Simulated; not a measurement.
## Geometry relaxation, with input and output: BC$_{10}$ (part 1 of 4)

The run: geometry relaxation of BC$_{10}$ (slab, 11 atoms in the cell). Method and program: DFT PBEsol, scalar-relativistic, plane waves, PAW, spin-polarised.

The structure derives from an entry of the Crystallography Open Database. The input holds or restrains some coordinates. Forces given for the steps count only the free coordinates. It belongs to a series of runs on one base structure; here: B over the place (1/4, 1/4) of the surface cell, its height relaxed.

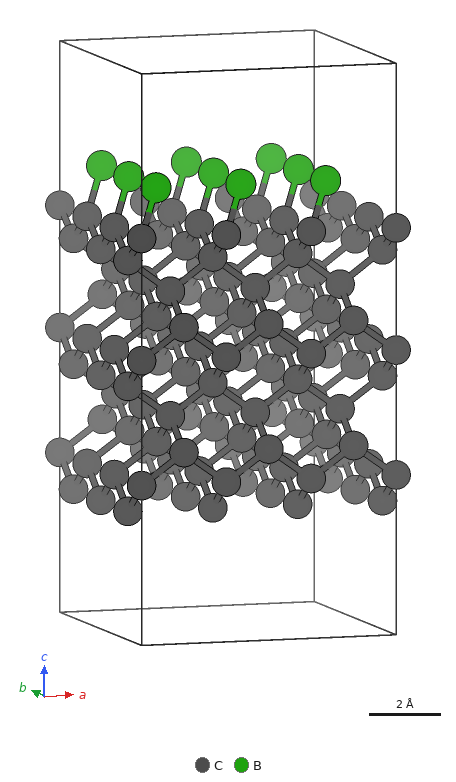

Fig. 1: The structure as given in the input (ball-and-stick view of the 3 × 3 repeat of the cell, with the vacuum cut short, seen slightly off an axis). An atom can appear more than once, as a periodic image.

Input file:
```yaml
crystal:
  lattice:
    - [2.5129226041, 0.0, 0.0]
    - [0.0, 2.5129226041, 0.0]
    - [0.0, 0.0, 26.9960707628]
  atoms:
    - { symbol: C, position: [0.0, 0.5, 0.3148606356] }
    - { symbol: C, position: [0.0, 0.0, 0.347771066] }
    - { symbol: C, position: [0.5, 0.0, 0.3806814963] }
    - { symbol: C, position: [0.5, 0.5, 0.4135919267] }
    - { symbol: C, position: [0.0, 0.5, 0.4465023571] }
    - { symbol: C, position: [0.0, 0.0, 0.4793568512] }
    - { symbol: C, position: [0.5, 0.0, 0.512420033] }
    - { symbol: C, position: [0.5, 0.5, 0.5448955816] }
    - { symbol: C, position: [0.0, 0.5, 0.579092942] }
    - { symbol: C, position: [0.0, 0.0, 0.60810642] }
    - { symbol: B, position: [0.25, 0.25, 0.6577432731], spin: 1.0 }
basis:
  ecutwfc: 420
kpoints:
  mp_grid: { grid: [11, 11, 1] }
hamiltonian:
  xc: pbesol
scf:
  occupations: { method: gaussian, width: 0.05 }
output:
  forces: true
  eigenvalues: true
  populations: true
  write_density: true
  write_potential: true
  elf: true
  volumetric_format: npy
magnetization:
  spin_polarized: true
relax:
  adjacent_minimum: "off"
  f_tol: 0.02
  max_steps: 25
  constraints: [{ sites: [0, 1, 2, 3, 4, 5, 6, 7, 8, 9] }, { site: 10, fix: xy }]
efield:
  axis: 3
  dipole_correction: true
  ramp_width: 0.04
```

Command:
```bash
dft run input.yaml --threads 2 --pin off --max-ram 5120MiB --backend cpu --events-out ev --progress --plain --runs-dir out
```

Output:
```
Engine: dft, aarch64-unknown-linux-gnu
Pseudopotentials: kind: paw
Pseudopotential: C, paw, valence charge 4, recommended cutoff 420 eV (normal), C.paw
Pseudopotential: B, paw, valence charge 3, recommended cutoff 420 eV (normal), B.paw
Functional definition: PBEsol
  exchange = pbesol_x
  correlation = pbesol_c
Crystal: 11 atoms, lattice volume = 170.474 Å³
Basis set: ecut = 420 eV, 3323 PW (Γ), exchange–correlation on 36×36×384 points (8 copies of the dense FFT grid, shifted against one another)
Bands: 33, of which v1, the nominal top of the filled ones, is band 22 counted from 1 (21 counted from 0)
Symmetry: 1 space group operations
k-points: 61 of 121 (time reversal used)
Non-local potential: C, projectors of the file, l = 0: 2, l = 1: 2, l = 2: 1
Non-local potential: B, projectors of the file, l = 0: 2, l = 1: 2, l = 2: 1
PAW form: soft (Blöchl's): semilocal exchange-correlation on the pseudo side does not see the compensation charge
PAW frozen core: C, regenerated for the run's functional, and the local potential with it (the file was generated under x = pbe(κ = 0.804, μ = 0.2195149727645171), c = pbe(β = 0.06672455060314922))
PAW frozen core: B, regenerated for the run's functional, and the local potential with it (the file was generated under x = pbe(κ = 0.804, μ = 0.2195149727645171), c = pbe(β = 0.06672455060314922))
PAW one-centre angular grid: C, 110 points (default); XC on 64 Gauss nodes
PAW one-centre angular grid: B, 110 points (default); XC on 64 Gauss nodes
Initial density: superposition of atomic densities (neutral atoms: chi_scale 0, normalization atom)
Starting moments: Σ|m| = 1 μB on 1 of 11 sites
Initial wavefunctions: pseudopotential atomic-orbital guess
Functional: x = pbesol(κ = 0.804, μ = 0.12345679012345678), c = pbesol(β = 0.046)
SCF iter   1: F=—  HF=-2614.051584 eV  |F-HF|=—  |Δ(HF+E_count)|=         —  Δρ=4.37e-2 (↑4.37e-2 ↓4.17e-2)  dr2=2.61e1  dr2_m=7.07e-2  M=0.542 μB ∫|m|=0.546 μB  β_m=0.30  ethr=3.10e-3  p=-0.000 e·Å  D=-9.41e-8 V/Å  ΔV_dip=0.00 eV  dr2_dipole=1.05e1  V_vac-E_F(+/−)=7.89/7.89 eV  ⟨swp⟩=8.1  Hψ=23677  notcnv=0  defer=213
efield: sawtooth ramp at fractional position 0.9663 (placed from the atoms, in the widest stretch of the axis that holds none; the zero of the levels goes with the place), width 0.0400; the density the first Hamiltonian is built on has a dipole p = -0.000 e·Å; the dipole correction subtracts the counter field D = -9.41e-8 V/Å, which shifts the + side's vacuum level by +0.00 eV against the − side's; the planar-averaged density in the ramp window peaks in size at 3.4e-7 e/Å³
preconditioner: auto → LDOS  [metal: Δε(μ)=0.032 eV  Ē_g=15.434 eV  σ=0.050 eV  W_gap=0.32  n_scr=18 (ndim 8)  ℏωp=18.6 eV  f_vac=0.534  D(μ)=1.25/eV (n_scr^D=8)]
spin=Collinear: LDOS preconditioning applied to the charge; magnetization (m = ρ↑ − ρ↓) channel mixes plain (no charge-response kernel on spin).
SCF iter   2: F=—  HF=-2611.981559 eV  |F-HF|=—  |Δ(HF+E_count)|=    2.07e0  Δρ=2.64e-2 (↑2.64e-2 ↓2.58e-2)  dr2=4.24e0  dr2_m=3.96e-2  M=0.521 μB ∫|m|=0.522 μB  β_m=0.30  ethr=3.10e-3  p=0.040 e·Å  D=4.23e-2 V/Å  ΔV_dip=-1.14 eV  dr2_dipole=5.96e-1  V_vac-E_F(+/−)=6.87/8.01 eV  ⟨swp⟩=2.9  Hψ=8231  notcnv=0  defer=670  κ⁻¹=1.0e0(r=1)
SCF iter   3: F=—  HF=-2611.234148 eV  |F-HF|=—  |Δ(HF+E_count)|=   7.47e-1  Δρ=1.36e-2 (↑1.36e-2 ↓1.35e-2)  dr2=1.35e0  dr2_m=3.01e-2  M=0.355 μB ∫|m|=0.361 μB  β_m=0.30  ethr=3.10e-3  p=0.042 e·Å  D=4.47e-2 V/Å  ΔV_dip=-1.21 eV  dr2_dipole=3.52e-1  V_vac-E_F(+/−)=6.44/7.64 eV  ⟨swp⟩=3.4  Hψ=7731  notcnv=0  defer=684  κ⁻¹=5.2e-2(r=2)
SCF iter   4: F=—  HF=-2611.111658 eV  |F-HF|=—  |Δ(HF+E_count)|=   1.22e-1  Δρ=6.87e-3 (↑6.52e-3 ↓6.87e-3)  dr2=3.87e-1  dr2_m=2.42e-2  M=0.252 μB ∫|m|=0.265 μB  β_m=0.30  ethr=3.10e-3  p=0.049 e·Å  D=5.25e-2 V/Å  ΔV_dip=-1.42 eV  dr2_dipole=5.30e-2  V_vac-E_F(+/−)=6.13/7.54 eV  ⟨swp⟩=2.1  Hψ=4607  notcnv=0  defer=720  κ⁻¹=1.1e-3(r=3)
SCF iter   5: F=—  HF=-2611.129859 eV  |F-HF|=—  |Δ(HF+E_count)|=   1.82e-2  Δρ=4.39e-3 (↑2.94e-3 ↓4.39e-3)  dr2=1.16e-1  dr2_m=1.34e-2  M=0.255 μB ∫|m|=0.265 μB  β_m=0.30  ethr=8.99e-4  p=0.055 e·Å  D=5.87e-2 V/Å  ΔV_dip=-1.58 eV  dr2_dipole=1.89e-2  V_vac-E_F(+/−)=6.13/7.71 eV  ⟨swp⟩=3.0  Hψ=7155  notcnv=0  defer=713  κ⁻¹=2.3e-4(r=4)
SCF iter   6: F=—  HF=-2611.131732 eV  |F-HF|=—  |Δ(HF+E_count)|=   1.87e-3  Δρ=2.74e-3 (↑2.41e-3 ↓2.74e-3)  dr2=2.73e-2  dr2_m=6.01e-3  M=0.308 μB ∫|m|=0.314 μB  β_m=0.30  ethr=2.69e-4  p=0.047 e·Å  D=5.00e-2 V/Å  ΔV_dip=-1.35 eV  dr2_dipole=5.60e-3  V_vac-E_F(+/−)=6.42/7.77 eV  ⟨swp⟩=3.2  Hψ=5788  notcnv=0  defer=717  κ⁻¹=5.3e-5(r=5)
SCF iter   7: F=—  HF=-2611.132384 eV  |F-HF|=—  |Δ(HF+E_count)|=   6.53e-4  Δρ=1.80e-3 (↑1.50e-3 ↓1.80e-3)  dr2=1.03e-2  dr2_m=3.76e-3  M=0.299 μB ∫|m|=0.306 μB  β_m=0.30  ethr=6.34e-5  p=0.044 e·Å  D=4.70e-2 V/Å  ΔV_dip=-1.27 eV  dr2_dipole=5.37e-3  V_vac-E_F(+/−)=6.41/7.68 eV  ⟨swp⟩=2.8  Hψ=6807  notcnv=0  defer=700  κ⁻¹=4.7e-5(r=6)
SCF iter   8: F=—  HF=-2611.135576 eV  |F-HF|=—  |Δ(HF+E_count)|=   3.19e-3  Δρ=1.42e-3 (↑1.14e-3 ↓1.42e-3)  dr2=1.73e-3  dr2_m=2.41e-3  M=0.284 μB ∫|m|=0.291 μB  β_m=1.20  ethr=2.39e-5  p=0.043 e·Å  D=4.59e-2 V/Å  ΔV_dip=-1.24 eV  dr2_dipole=6.54e-4  V_vac-E_F(+/−)=6.41/7.65 eV  ⟨swp⟩=1.1  Hψ=3623  notcnv=0  defer=700
Mixer restart at iter 8: flushing history
spin-set hold released at iteration 8 (site moments contracting): the magnetisation degrees of freedom join the quasi-Newton model from the next iteration; the mixer history was flushed
SCF iter   9: F=—  HF=-2611.141458 eV  |F-HF|=—  |Δ(HF+E_count)|=   5.88e-3  Δρ=6.43e-4 (↑4.88e-4 ↓6.43e-4)  dr2=1.15e-3  dr2_m=4.04e-4  M=0.241 μB ∫|m|=0.252 μB  β_m=0.39  ethr=4.02e-6  p=0.043 e·Å  D=4.56e-2 V/Å  ΔV_dip=-1.23 eV  dr2_dipole=1.96e-4  V_vac-E_F(+/−)=6.42/7.65 eV  ⟨swp⟩=3.2  Hψ=7455  notcnv=0  defer=701
density mixer auto → msr1: a metal under ldos (density of states about μ 0.69 of a free-electron gas's, 18 screened modes)
SCF iter  10: F=—  HF=-2611.142293 eV  |F-HF|=—  |Δ(HF+E_count)|=   8.34e-4  Δρ=3.55e-4 (↑3.55e-4 ↓3.48e-4)  dr2=5.45e-4  dr2_m=1.53e-4  M=0.221 μB ∫|m|=0.235 μB  β_m=0.69  ethr=2.68e-6  p=0.042 e·Å  D=4.47e-2 V/Å  ΔV_dip=-1.21 eV  dr2_dipole=1.75e-6  V_vac-E_F(+/−)=6.43/7.64 eV  ⟨swp⟩=2.3  Hψ=5477  notcnv=0  defer=701
SCF iter  11: F=—  HF=-2611.142631 eV  |F-HF|=—  |Δ(HF+E_count)|=   3.39e-4  Δρ=1.88e-4 (↑1.83e-4 ↓1.88e-4)  dr2=6.18e-5  dr2_m=4.81e-5  M=0.218 μB ∫|m|=0.232 μB  β_m=0.85  ethr=1.27e-6  p=0.041 e·Å  D=4.39e-2 V/Å  ΔV_dip=-1.18 eV  dr2_dipole=3.64e-6  V_vac-E_F(+/−)=6.45/7.63 eV  ⟨swp⟩=2.5  Hψ=5014  notcnv=0  defer=702
SCF iter  12: F=—  HF=-2611.142800 eV  |F-HF|=—  |Δ(HF+E_count)|=   1.69e-4  Δρ=8.10e-5 (↑8.10e-5 ↓6.76e-5)  dr2=9.36e-6  dr2_m=7.55e-6  M=0.209 μB ∫|m|=0.225 μB  β_m=0.92  ethr=2.33e-8  p=0.041 e·Å  D=4.32e-2 V/Å  ΔV_dip=-1.17 eV  dr2_dipole=5.87e-8  V_vac-E_F(+/−)=6.46/7.63 eV  ⟨swp⟩=25.9  Hψ=55886  notcnv=0
SCF iter  13: F=—  HF=-2611.142822 eV  |F-HF|=—  |Δ(HF+E_count)|=   2.21e-5  Δρ=3.88e-5 (↑3.78e-5 ↓3.88e-5)  dr2=2.57e-6  dr2_m=1.98e-6  M=0.205 μB ∫|m|=0.222 μB  β_m=0.96  ethr=2.18e-8  p=0.041 e·Å  D=4.30e-2 V/Å  ΔV_dip=-1.16 eV  dr2_dipole=2.72e-8  V_vac-E_F(+/−)=6.47/7.63 eV  ⟨swp⟩=18.1  Hψ=41951  notcnv=0
SCF iter  14: F=—  HF=-2611.142829 eV  |F-HF|=—  |Δ(HF+E_count)|=   6.88e-6  Δρ=2.50e-5 (↑2.50e-5 ↓2.46e-5)  dr2=2.22e-6  dr2_m=8.22e-7  M=0.201 μB ∫|m|=0.220 μB  β_m=0.98  ethr=5.98e-9  p=0.040 e·Å  D=4.29e-2 V/Å  ΔV_dip=-1.16 eV  dr2_dipole=4.98e-7  V_vac-E_F(+/−)=6.47/7.63 eV  ⟨swp⟩=17.9  Hψ=39950  notcnv=0
SCF iter  15: F=—  HF=-2611.142831 eV  |F-HF|=—  |Δ(HF+E_count)|=   1.74e-6  Δρ=1.92e-5 (↑1.75e-5 ↓1.92e-5)  dr2=2.66e-6  dr2_m=4.21e-7  M=0.200 μB ∫|m|=0.219 μB  β_m=0.99  ethr=5.17e-9  p=0.040 e·Å  D=4.29e-2 V/Å  ΔV_dip=-1.16 eV  dr2_dipole=9.69e-7  V_vac-E_F(+/−)=6.47/7.63 eV  ⟨swp⟩=15.8  Hψ=36885  notcnv=0
SCF iter  16: F=—  HF=-2611.142832 eV  |F-HF|=—  |Δ(HF+E_count)|=   1.05e-6  Δρ=1.18e-5 (↑1.18e-5 ↓9.83e-6)  dr2=1.76e-6  dr2_m=1.05e-7  M=0.198 μB ∫|m|=0.218 μB  β_m=0.98  ethr=5.17e-9  p=0.040 e·Å  D=4.28e-2 V/Å  ΔV_dip=-1.16 eV  dr2_dipole=8.88e-7  V_vac-E_F(+/−)=6.47/7.63 eV  ⟨swp⟩=15.7  Hψ=36955  notcnv=0
SCF iter  17: F=—  HF=-2611.142832 eV  |F-HF|=—  |Δ(HF+E_count)|=   2.77e-7  Δρ=9.56e-6 (↑9.56e-6 ↓7.30e-6)  dr2=6.89e-7  dr2_m=7.77e-8  M=0.197 μB ∫|m|=0.218 μB  β_m=0.94  ethr=4.08e-9  p=0.040 e·Å  D=4.27e-2 V/Å  ΔV_dip=-1.15 eV  dr2_dipole=2.73e-7  V_vac-E_F(+/−)=6.47/7.63 eV  ⟨swp⟩=15.6  Hψ=35852  notcnv=0
SCF iter  18: F=—  HF=-2611.142832 eV  |F-HF|=—  |Δ(HF+E_count)|=   9.53e-8  Δρ=6.97e-6 (↑6.97e-6 ↓5.86e-6)  dr2=1.16e-7  dr2_m=5.99e-8  M=0.197 μB ∫|m|=0.218 μB  β_m=0.97  ethr=1.60e-9  p=0.040 e·Å  D=4.27e-2 V/Å  ΔV_dip=-1.15 eV  dr2_dipole=3.52e-8  V_vac-E_F(+/−)=6.47/7.63 eV  ⟨swp⟩=12.8  Hψ=31202  notcnv=0
SCF iter  19: F=—  HF=-2611.142833 eV  |F-HF|=—  |Δ(HF+E_count)|=   2.10e-7  Δρ=5.86e-6 (↑5.86e-6 ↓5.07e-6)  dr2=6.53e-8  dr2_m=4.05e-8  M=0.196 μB ∫|m|=0.219 μB  β_m=0.99  ethr=2.70e-10  p=0.040 e·Å  D=4.27e-2 V/Å  ΔV_dip=-1.15 eV  dr2_dipole=1.92e-9  V_vac-E_F(+/−)=6.47/7.63 eV  ⟨swp⟩=14.3  Hψ=32291  notcnv=0
SCF iter  20: F=—  HF=-2611.142833 eV  |F-HF|=—  |Δ(HF+E_count)|=   1.37e-7  Δρ=5.07e-6 (↑5.07e-6 ↓4.01e-6)  dr2=9.96e-8  dr2_m=2.58e-8  M=0.196 μB ∫|m|=0.219 μB  β_m=0.99  ethr=1.52e-10  p=0.040 e·Å  D=4.27e-2 V/Å  ΔV_dip=-1.15 eV  dr2_dipole=2.46e-8  V_vac-E_F(+/−)=6.47/7.63 eV  ⟨swp⟩=14.0  Hψ=32207  notcnv=0
SCF iter  21: F=—  HF=-2611.142833 eV  |F-HF|=—  |Δ(HF+E_count)|=   2.00e-7  Δρ=2.77e-6 (↑2.77e-6 ↓2.20e-6)  dr2=7.14e-8  dr2_m=4.60e-9  M=0.196 μB ∫|m|=0.221 μB  β_m=0.91  ethr=1.52e-10  p=0.040 e·Å  D=4.27e-2 V/Å  ΔV_dip=-1.15 eV  dr2_dipole=3.19e-8  V_vac-E_F(+/−)=6.47/7.63 eV  ⟨swp⟩=15.2  Hψ=34763  notcnv=0
SCF iter  22: F=-2611.142833 eV  HF=-2611.142833 eV  |F-HF|=7.35e-8  |Δ(HF+E_count)|=   1.52e-8  Δρ=1.50e-6 (↑1.50e-6 ↓1.07e-6)  dr2=5.26e-8  dr2_m=1.56e-9  M=0.195 μB ∫|m|=0.221 μB  ethr=1.52e-10  p=0.040 e·Å  D=4.27e-2 V/Å  ΔV_dip=-1.15 eV  dr2_dipole=2.58e-8  V_vac-E_F(+/−)=6.47/7.63 eV  ⟨swp⟩=13.0  Hψ=29536  notcnv=0
SCF 1 converged in 22 iterations: F = -2611.142833 eV  dr2 = 5.26e-8
  greatest PAW one-centre occupation: 0.664 electrons in one spin orbital (limit 2), on the C atom at site 9 (counted from 0), in its partial waves of l = 0
relax step   1: F+E_penalty+E_count = -2611.14283286 eV  Δ(F+E_penalty+E_count) = +0.000e0 eV  max|allowed force component| = 2.061e-1 eV/Å  Δτ_max = 0.0000 Å  (22 SCF iters, dr2 threshold 1.00e-5 eV, accepted)
Initial density: handed on by an earlier stage of this run
Starting moments: Σ|m| = 1 μB on 1 of 11 sites; this step starts from the density that it was given
Initial wavefunctions: those handed on with the density
iter 1 solved again at ethr=6.42e-6 eV; its pass at ethr=3.10e-3 eV (dr2=2.76e-3 eV) is discarded
```

Timing: the PBEsol relaxation behind this (11 atoms in its input) took 8.1 min on 2 threads of Arm Neoverse V2, with a peak memory of 0.81 GiB. The host was shared, and the program was a development build.
